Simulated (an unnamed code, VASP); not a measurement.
# MnGe: VASP beside the unnamed code

One calculation is typed for both programs; each brings its own data sets and cutoff. How far apart do they land?

Main program and level: unnamed code; plane waves, with VASP 6.6.1 beside it; single point at PBEsol.

### Step 1. Set-up

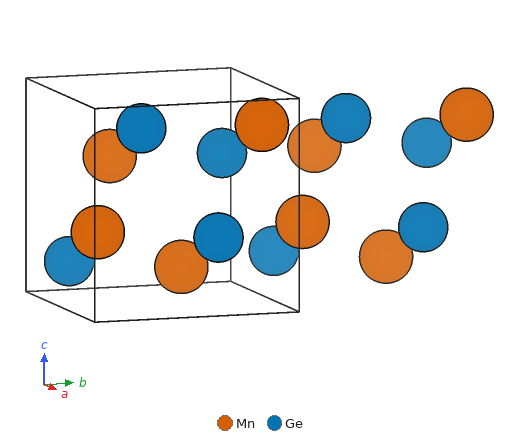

The starting structure, seen slightly off an axis (manganese orange, germanium blue). 1×2×1 cells are drawn.

### Step 2. The unnamed code: single point, PBEsol

The unnamed code runs on its default PAW (the set named soft_2) files.

A single point gives forces, pressure and levels at one fixed geometry, so differences don't come from the geometry; what else differs is listed under the comparison.

File input.yaml:

```yaml
crystal:
  lattice:
    - [4.72500306, 0.0, 0.0]
    - [0.0, 4.72500306, 0.0]
    - [0.0, 0.0, 4.72500306]
  atoms:
    - { symbol: Mn, position: [0.63711182, 0.13711182, 0.36288818], spin: 3.5 }
    - { symbol: Mn, position: [0.13711182, 0.36288818, 0.63711182], spin: 3.5 }
    - { symbol: Mn, position: [0.36288818, 0.63711182, 0.13711182], spin: -3.5 }
    - { symbol: Mn, position: [0.86288818, 0.86288818, 0.86288818], spin: -3.5 }
    - { symbol: Ge, position: [0.34236337, 0.84236337, 0.65763663] }
    - { symbol: Ge, position: [0.84236337, 0.65763663, 0.34236337] }
    - { symbol: Ge, position: [0.65763663, 0.34236337, 0.84236337] }
    - { symbol: Ge, position: [0.15763663, 0.15763663, 0.15763663] }
hamiltonian:
  xc: pbesol
  pseudopotentials: { kind: paw }
magnetization:
  spin_polarized: true
kpoints:
  mp_grid: { grid: [8, 8, 8] }
scf:
  occupations: { method: fermi_dirac, width: 0.05 }
  n_extra_bands: 15
output:
  forces: true
  stress: true
  eigenvalues: true
```

Launch:

```console
> dft run input.yaml --threads 4 --pin off --max-ram 9216MiB --backend cpu --events-out ev --progress --plain --runs-dir out
```

Numbers of over 12 decimals in the logs are rounded to 6 here.

Output:

```text
scf.n_extra_bands = 15 over 58 filled bands (N_el = 116.0): the run solves 73 bands
Engine: dft, x86_64-unknown-linux-gnu
Pseudopotentials: kind: paw
Pseudopotential: Mn, paw, valence charge 15, recommended cutoff 420 eV (normal), Mn.paw
Pseudopotential: Ge, paw, valence charge 14, recommended cutoff 420 eV (normal), Ge.paw
Functional definition: PBEsol
  exchange = pbesol_x
  correlation = pbesol_c
Crystal: 8 atoms, lattice volume = 105.489 Å³
Basis set: ecut = 420 eV, 2103 PW (Γ), exchange–correlation on 64×64×64 points (8 copies of the dense FFT grid, shifted against one another)
Bands: 73, of which v1, the nominal top of the filled ones, is band 58 counted from 1 (57 counted from 0)
Symmetry: 2 space group operations
Space group: P21 (ITA 4), of the structure as read, at distance tolerance 4.7e-5 Å
Magnetic group: BNS 19.27 (UNI 125), of the structure as read, at distance tolerance 4.7e-5 Å
k-points: 170 of 512 (time reversal used)
Non-local potential: Mn, projectors of the file, l = 0: 3, l = 1: 2, l = 2: 3, l = 3: 1
Non-local potential: Ge, projectors of the file, l = 0: 2, l = 1: 2, l = 2: 3, l = 3: 1
PAW form: soft (Blöchl's): semilocal exchange-correlation on the pseudo side does not see the compensation charge
PAW frozen core: Mn, regenerated for the run's functional, and the local potential with it (the file was generated under x = pbe(κ = 0.804, μ = 0.219515), c = pbe(β = 0.066725))
PAW frozen core: Ge, regenerated for the run's functional, and the local potential with it (the file was generated under x = pbe(κ = 0.804, μ = 0.219515), c = pbe(β = 0.066725))
PAW one-centre angular grid: Mn, 590 points (default); XC on 64 Gauss nodes
PAW one-centre angular grid: Ge, 590 points (default); XC on 64 Gauss nodes
Initial density: superposition of atomic densities (chi_scale 0.1, normalization cell)
Starting moments: Σ|m| = 14 μB on 4 of 8 sites
Starting magnetic order: altermagnet, d-wave, planar spin-momentum locking; spin-degenerate planes through Γ normal to [0 0 1], [0 1 0] of the run's lattice
Initial wavefunctions: pseudopotential atomic-orbital guess
Functional: x = pbesol(κ = 0.804, μ = 0.123457), c = pbesol(β = 0.046)
SCF iter   1: F=—  HF=-32490.268586 eV  |F-HF|=—  |Δ(HF+E_count)|=         —  Δρ=1.16e-1 (↑1.16e-1 ↓1.16e-1)  dr2=4.33e0  dr2_m=1.17e1  M=-0.000 μB ∫|m|=7.413 μB  β_m=0.30  ethr=3.10e-3  ⟨swp⟩=4.3  Hψ=74088  notcnv=0  defer=288
Mixer restart at iter 1: flushing history
preconditioner: auto → Kerker (q_TF=auto, 2.772 Å⁻¹)  [metal: Δε(μ)=0.008 eV  Ē_g=16.317 eV  σ=0.050 eV  W_gap=0.04  n_scr=32 (ndim 8)  ℏωp=33.1 eV  f_vac=0.000  D(μ)=8.17/eV (n_scr^D=80)]
spin=Collinear: Kerker preconditioning applied to the charge; magnetization (m = ρ↑ − ρ↓) channel mixes plain (no charge-response kernel on spin).
SCF iter   2: F=—  HF=-32486.924061 eV  |F-HF|=—  |Δ(HF+E_count)|=    3.34e0  Δρ=5.65e-2 (↑5.65e-2 ↓5.65e-2)  dr2=7.79e-1  dr2_m=2.90e0  M=0.000 μB ∫|m|=8.585 μB  β_m=0.42  ethr=3.10e-3  ⟨swp⟩=2.0  Hψ=34856  notcnv=0  defer=1324
SCF iter   3: F=—  HF=-32489.003645 eV  |F-HF|=—  |Δ(HF+E_count)|=    2.08e0  Δρ=3.16e-2 (↑3.16e-2 ↓3.16e-2)  dr2=7.53e-1  dr2_m=8.56e-1  M=0.000 μB ∫|m|=8.353 μB  β_m=0.71  ethr=6.72e-4  ⟨swp⟩=2.2  Hψ=34508  notcnv=0  defer=1324
SCF iter   4: F=—  HF=-32489.885746 eV  |F-HF|=—  |Δ(HF+E_count)|=   8.82e-1  Δρ=7.26e-3 (↑7.26e-3 ↓7.23e-3)  dr2=1.67e-1  dr2_m=2.62e-2  M=0.000 μB ∫|m|=7.159 μB  β_m=0.83  ethr=6.49e-4  ⟨swp⟩=3.0  Hψ=44269  notcnv=0  defer=1240
SCF iter   5: F=—  HF=-32489.927275 eV  |F-HF|=—  |Δ(HF+E_count)|=   4.15e-2  Δρ=1.03e-2 (↑1.02e-2 ↓1.03e-2)  dr2=2.99e-1  dr2_m=1.71e-2  M=0.003 μB ∫|m|=6.736 μB  β_m=0.80  ethr=1.44e-4  ⟨swp⟩=2.4  Hψ=45314  notcnv=0  defer=1256
SCF iter   6: F=—  HF=-32490.023052 eV  |F-HF|=—  |Δ(HF+E_count)|=   9.58e-2  Δρ=5.63e-3 (↑5.63e-3 ↓5.58e-3)  dr2=6.44e-2  dr2_m=1.14e-2  M=0.001 μB ∫|m|=6.982 μB  β_m=0.90  ethr=1.44e-4  ⟨swp⟩=2.0  Hψ=44632  notcnv=0  defer=1248
SCF iter   7: F=—  HF=-32490.031327 eV  |F-HF|=—  |Δ(HF+E_count)|=   8.27e-3  Δρ=8.02e-4 (↑7.79e-4 ↓8.02e-4)  dr2=1.39e-3  dr2_m=3.13e-4  M=0.002 μB ∫|m|=7.188 μB  β_m=0.90  ethr=5.55e-5  ⟨swp⟩=2.0  Hψ=34689  notcnv=0  defer=1242
SCF iter   8: F=—  HF=-32490.031027 eV  |F-HF|=—  |Δ(HF+E_count)|=   3.00e-4  Δρ=6.47e-4 (↑6.47e-4 ↓4.87e-4)  dr2=5.65e-4  dr2_m=1.89e-4  M=-0.001 μB ∫|m|=7.124 μB  β_m=0.95  ethr=1.20e-6  ⟨swp⟩=2.0  Hψ=34147  notcnv=0  defer=1185
SCF iter   9: F=—  HF=-32490.031054 eV  |F-HF|=—  |Δ(HF+E_count)|=   2.75e-5  Δρ=4.54e-4 (↑1.44e-4 ↓4.54e-4)  dr2=1.79e-4  dr2_m=6.54e-5  M=0.004 μB ∫|m|=7.127 μB  β_m=0.71  ethr=4.87e-7  ⟨swp⟩=2.0  Hψ=28741  notcnv=0  defer=1185
[...]
SCF 1 converged in 15 iterations: F = -32490.031016 eV  dr2 = 1.53e-8
  greatest PAW one-centre occupation: 1.001 electrons in one spin orbital (limit 2), on the Mn atom at site 1 (counted from 0), in its partial waves of l = 1
Initial density: read from a saved state, or passed on in memory by an earlier SCF of this step, an earlier step, the calling program or the single point that the run made first
Starting moments: Σ|m| = 14 μB on 4 of 8 sites; this step starts from the density that it was given
[...]
spin=Collinear: Kerker preconditioning applied to the charge; magnetization (m = ρ↑ − ρ↓) channel mixes plain (no charge-response kernel on spin).
[...]
this SCF's setup event announced max_iter 4: a cap that the engine derives, which gives way to 173 iterations because this look along open shells stands lower than the state that it set out from. From here on the SCF can send more iterations than it announced.
[...]
SCF iter  11: F=-32490.394364 eV  HF=-32490.394364 eV  |F-HF|=1.14e-9  |Δ(HF+E_count)|=  1.67e-10  Δρ=5.69e-7 (↑5.69e-7 ↓3.28e-7)  dr2=1.16e-9  dr2_m=9.32e-11  M=7.742 μB ∫|m|=9.090 μB  ethr=8.15e-11  ⟨swp⟩=1.0  Hψ=52362  notcnv=0
SCF iter  12: F=-32490.394364 eV  HF=-32490.394364 eV  |F-HF|=1.19e-9  |Δ(HF+E_count)|=  1.82e-11  Δρ=5.85e-7 (↑5.85e-7 ↓3.34e-7)  dr2=1.21e-9  dr2_m=9.77e-11  M=7.742 μB ∫|m|=9.090 μB  ethr=1.00e-12  ⟨swp⟩=1.0  Hψ=71154  notcnv=0
SCF 3 converged in 12 iterations: F = -32490.394364 eV  dr2 = 1.21e-9
  greatest PAW one-centre occupation: 1.001 electrons in one spin orbital (limit 2), on the Mn atom at site 3 (counted from 0), in its partial waves of l = 1
iter 1 solved again at ethr=1.05e-12 eV; its pass at ethr=3.10e-3 eV (dr2=1.22e-9 eV) is discarded
SCF iter   1: F=—  HF=-32490.394364 eV  |F-HF|=—  |Δ(HF+E_count)|=         —  Δρ=5.85e-7 (↑5.85e-7 ↓3.34e-7)  dr2=1.22e-9  dr2_m=9.77e-11  M=7.742 μB ∫|m|=9.090 μB  β_m=0.30  ethr=1.05e-12  ⟨swp⟩=2.0  Hψ=94881  notcnv=0
preconditioner: auto → Kerker (q_TF=auto, 2.772 Å⁻¹)  [metal: Δε(μ)=0.035 eV  Ē_g=16.564 eV  σ=0.050 eV  W_gap=0.17  n_scr=32 (ndim 8)  ℏωp=33.1 eV  f_vac=0.000  D(μ)=4.25/eV (n_scr^D=32)]
spin=Collinear: Kerker preconditioning applied to the charge; magnetization (m = ρ↑ − ρ↓) channel mixes plain (no charge-response kernel on spin).
SCF iter   2: F=-32490.394364 eV  HF=-32490.394364 eV  |F-HF|=9.06e-10  |Δ(HF+E_count)|=  1.35e-10  Δρ=6.32e-7 (↑2.27e-7 ↓6.32e-7)  dr2=1.03e-9  dr2_m=8.44e-11  M=7.742 μB ∫|m|=9.090 μB  ethr=1.05e-12  ⟨swp⟩=4.8  Hψ=58686  notcnv=0
SCF 4 converged in 2 iterations: F = -32490.394364 eV  dr2 = 1.03e-9
iter 1 solved again at ethr=1.00e-12 eV; its pass at ethr=8.62e-7 eV (dr2=1.04e-9 eV) is discarded
SCF iter   1: F=—  HF=-32490.394364 eV  |F-HF|=—  |Δ(HF+E_count)|=         —  Δρ=6.35e-7 (↑2.27e-7 ↓6.35e-7)  dr2=1.04e-9  dr2_m=8.39e-11  M=7.742 μB ∫|m|=9.090 μB  ethr=1.00e-12  ⟨swp⟩=1.0  Hψ=95335  notcnv=0
spin=Collinear: Kerker preconditioning applied to the charge; magnetization (m = ρ↑ − ρ↓) channel mixes plain (no charge-response kernel on spin).
SCF iter   2: F=—  HF=-32490.412781 eV  |F-HF|=—  |Δ(HF+E_count)|=   1.84e-2  Δρ=2.27e-2 (↑2.27e-2 ↓3.47e-3)  dr2=5.17e-1  dr2_m=1.22e-1  M=6.920 μB ∫|m|=8.042 μB  ethr=8.62e-7  ⟨swp⟩=2.0  Hψ=103524  notcnv=0
SCF iter   3: F=—  HF=-32490.394014 eV  |F-HF|=—  |Δ(HF+E_count)|=   1.88e-2  Δρ=2.88e-3 (↑1.44e-3 ↓2.88e-3)  dr2=1.27e-2  dr2_m=2.68e-3  M=7.828 μB ∫|m|=9.220 μB  ethr=8.62e-7  ⟨swp⟩=1.0  Hψ=71005  notcnv=0
SCF iter   4: F=—  HF=-32490.394353 eV  |F-HF|=—  |Δ(HF+E_count)|=   3.39e-4  Δρ=3.50e-4 (↑1.89e-4 ↓3.50e-4)  dr2=5.67e-5  dr2_m=5.86e-5  M=7.757 μB ∫|m|=9.114 μB  ethr=8.62e-7  ⟨swp⟩=1.0  Hψ=67496  notcnv=0
WARN: the starting moments were not kept: 2 of 4 ended reversed and 2 kept their direction, counting a site from 0.1 of the cell's largest site moment. The largest reversed, site 3 (counted from 0, in the order of the report's site_moments_mub), started with -3.5 μB and closes at +2.0e0 μB in its sphere. The starting moments cancel, and the net magnetisation is 7.8e0 μB in size, over 0.1 of its absolute magnetisation [...]
SCF converged after 2 iterations
Magnetization: 7.7417 μB (61.8709 up, 54.1291 down)
Absolute magnetization: 9.0838 μB (∫|ρ↑−ρ↓|, with the PAW one-centre terms)
Spin contamination: 0.2366 ħ² per cell (⟨S²⟩ above its minimum at these occupations)
Per-site moments (μB) at R_I (Å): [(2.011639, 0.995035), (2.011639, 0.995035), (2.011653, 0.995035), (2.011653, 0.995035), (-0.089025, 0.995035), (-0.089025, 0.995035), (-0.089025, 0.995035), (-0.089025, 0.995035)]
Free energy (F): -32490.394364 eV
Harris-Foulkes:  -32490.394364 eV  (|F-HF|=9.06e-10)
Internal energy: -32490.358339 eV  (E = F + TS)
E sigma→0 (E₀):  -32490.376351 eV
Entropy (-TS):   -0.036025 eV (-4.503 meV/atom)
Fermi energy:    16.380976 eV
--- Per-component energies (eV) ---
  E_band       = -1006.986646
  E_kinetic    = 1687.991319
  E_local      = -14645.928783  (includes V_loc(G=0)·N_el)
  E_nonlocal   = 2657.150039
  E_hartree    = 6300.687614
  E_xc         = -760.616052
  E_vxc        = -851.698561  (∫ρ·V_xc dr)
  E_paw        = -13004.626402  (= ΣΔE_a)
  E_vpaw       = -2455.877560  (= ΣTr[D̂ρ^β])
  E_aug_tail   = 0.001178  (compensation charges beyond the density's cutoff)
  E_ewald      = -14729.367597
  E_core_change = 4.350346  (= ΣΔE_core)
  E_smearing   = -0.036025  (= −TS)
  E_closure    = -0.000000  (closes the sum)
  Σ components = -32490.394364   (vs F -32490.394364, Δ=0.00e0)
--- Forces (eV/Å), atoms counted from 1 ---
  atom   1  Mn    -0.03061044    -0.03062015     0.03062591
  atom   2  Mn    -0.03061044     0.03062015    -0.03062591
  atom   3  Mn     0.03060469    -0.03059450    -0.03058956
  atom   4  Mn     0.03060469     0.03059450     0.03058956
  atom   5  Ge     0.04005649     0.04005370    -0.04006074
  atom   6  Ge     0.04005649    -0.04005370     0.04006074
  atom   7  Ge    -0.04005416     0.04005676     0.04004942
  atom   8  Ge    -0.04005416    -0.04005676    -0.04004942
  max |Σ_I F_I| component: 6.84e-6 eV/Å
--- Stress (GPa, compression-positive) ---
       -4.180960       0.000000       0.000000
        0.000000      -4.180956       0.000009
        0.000000       0.000009      -4.180960
  P = ⅓ Tr σ = -4.1810 GPa (-41.810 kbar)
--- Band table (eV; the first three rows and the last of 340) ---
  k-point 0 ↑: bands = [... 54 lower, 14.4508, 15.6166, 15.6166, 15.6166, 15.6281, 15.6281, 16.3233, 16.3233, ... 11 higher]
  k-point 1 ↑: bands = [... 54 lower, 14.5860, 15.4570, 15.4841, 15.6015, 15.6383, 15.8269, 16.1889, 16.2916, ... 11 higher]
  k-point 2 ↑: bands = [... 54 lower, 14.6398, 15.1938, 15.3742, 15.5289, 15.6702, 15.8638, 16.0957, 16.2042, ... 11 higher]
  k-point 169 ↓: bands = [... 54 lower, 16.9269, 16.9269, 17.1681, 17.1681, 17.1681, 17.1681, 17.9848, 17.9848, ... 11 higher]
```

Wall time 22 min (4 threads of Intel Xeon Platinum 8375C at 2.90GHz (Ice Lake), shared host); peak memory 7.5 GiB; 84 min of CPU time.

Reading the cycles: dr2 is the Hartree energy of the density residual (eV), the measure of convergence; HF is the Harris–Foulkes estimate of the energy, which meets the free energy F at convergence.

The run ends at a pressure of -4.18 GPa, with forces up to 0.069 eV/Å.

[end of part 1 of 2]

[Lines on the potential files, build, host, timing and source positions are cut from VASP's logs without a mark.]

[Logs are printed without paths, hosts, clocks, repeated set-up lines and the standing remarks that a program may print on its own settings, such as how far it seeks lower states.]

[Hosts, paths, dates, database ids (printed as entryN), source tags and the programs' standing remarks are cut or masked in the printed files.]
